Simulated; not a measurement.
**Single-point calculation of CH₃NSSi (charge +4)**

- system: CH₃NSSi (Si(NCS)H3), charge +4
- method: RKS PBE0-d3bj/ANO-RCC-VTZP

Some settings of this run were made unusual or wrong on purpose. The geometry comes from this level: PBE-D4/def2-SVP. Figures and captions count atoms from 1; the log counts them from 0 in places.

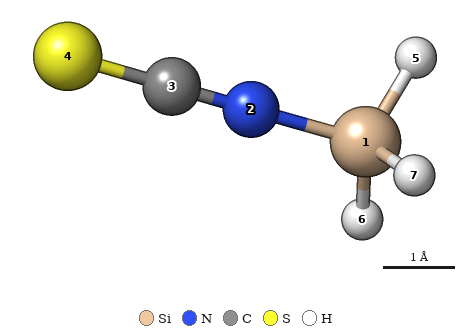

The input geometry (ball-and-stick view, seen at an oblique angle; atoms are numbered from 1 in the order of the input).

### Input file
```yaml
crystal:
  periodic: [false, false, false]
  atoms:
    - {symbol: Si, position_ang: [-0.002069, -0.002256, -1.106672]}
    - {symbol: N, position_ang: [-0.002016, 0.008905, 0.627117]}
    - {symbol: C, position_ang: [0.002356, 0.006323, 1.835354]}
    - {symbol: S, position_ang: [0.007816, 0.003540, 3.419120]}
    - {symbol: H, position_ang: [1.418297, -0.003825, -1.591478]}
    - {symbol: H, position_ang: [-0.713512, 1.223590, -1.600052]}
    - {symbol: H, position_ang: [-0.710882, -1.236287, -1.583389]}
basis:
  gaussian: {orbitals: ANO-RCC-VTZP, point_charges: [{charge: 0.50, position_ang: [5.826, -0.901, 0.788]}]}
total_charge: 4
hamiltonian: {xc: {name: PBE0}, dispersion: d3bj}
scf: {omitted_lower_state_checks: [starts]}
output: {forces: true}
```

Machine: 4 threads of Intel Xeon @ 2.50GHz, 180 GiB of memory available, shared host.

Run as:
```bash
dft run in.yaml --threads 4 --pin off --events-out ev --progress --plain --max-ram 3916MiB
```

### The program's output
```
Functional definition: PBE0
  name "PBE0"
  cite "Adamo & Barone, J. Chem. Phys. 110, 6158 (1999) doi:10.1063/1.478522"
  cite "Perdew, Burke & Ernzerhof, Phys. Rev. Lett. 77, 3865 (1996) doi:10.1103/PhysRevLett.77.3865"
  parent pbe
  parameter a = 0.25
  parameter kappa = 0.804
  parameter beta = 0.06672455060314922
  exchange = (1 - a)*pbe_x(kappa = kappa, mu = beta*pi^2/3) + a*exact_x
  correlation = pbe_c(beta = beta)
these checks for a lower state are left out or cut short: starts
1342 factors; their error is unknown
mean field evaluation 1: about -21132.4824 eV, gradient 2.1e2 eV
mean field evaluation 2: about -20752.2483 eV, gradient 2.5e2 eV
mean field evaluation 4: about -21190.2589 eV, gradient 1.3e2 eV
mean field evaluation 8: about -21236.1361 eV, gradient 5.0e1 eV
mean field evaluation 16: about -21246.6065 eV, gradient 6.4e-4 eV
mean field -21246.76139608 eV, -780.8040797338 hartree, gradient 2.7e-5 eV, S^2 0.000000; 0 other end points of the search recorded, 0 dependent functions left out
the calculation of the forces begins
reference -21246.76142225 eV, -780.8040806955 hartree; 21, 21 occupied and 149, 149 virtual orbitals, 1342 factors
Total energy: -21246.89296263 eV, -780.8089147154 hartree
Relativity: scalar
Atom 0 at    -0.002069    -0.002256    -1.106672 Å, force     0.070632     0.020665     0.881095 eV/Å
Atom 1 at    -0.002016     0.008905     0.627117 Å, force    -0.013128    -0.026137    -0.349312 eV/Å
Atom 2 at     0.002356     0.006323     1.835354 Å, force    -0.104209     0.030442     0.312752 eV/Å
Atom 3 at     0.007816     0.003540     3.419120 Å, force    -0.199000     0.032710     1.151348 eV/Å
Atom 4 at     1.418297    -0.003825    -1.591478 Å, force     2.508690     0.022808    -0.608828 eV/Å
Atom 5 at    -0.713512     1.223590    -1.600052 Å, force    -1.468011     2.439992    -0.728851 eV/Å
Atom 6 at    -0.710882    -1.236287    -1.583389 Å, force    -1.460775    -2.415704    -0.673940 eV/Å
Dipole moment:    -0.069088     0.002648    -1.155001 e Å
Checks for a lower state left out: starts
```

### What the run reported

- outcome: converged
- total energy: −21246.8930 eV
- mean-field energy: −21246.7614 eV
- dispersion energy: −0.1315 eV
- SCF solution under orbital rotations: stable
- largest force (length of the vector): 2.939 eV/Å
- wall time: 26 s (CPU time 41 s)
- peak memory: 0.5 GiB

### Diagnosis

The input was spoiled on purpose: charge. The run converged all the same; its numbers are those of the faulty input and shouldn't be used.
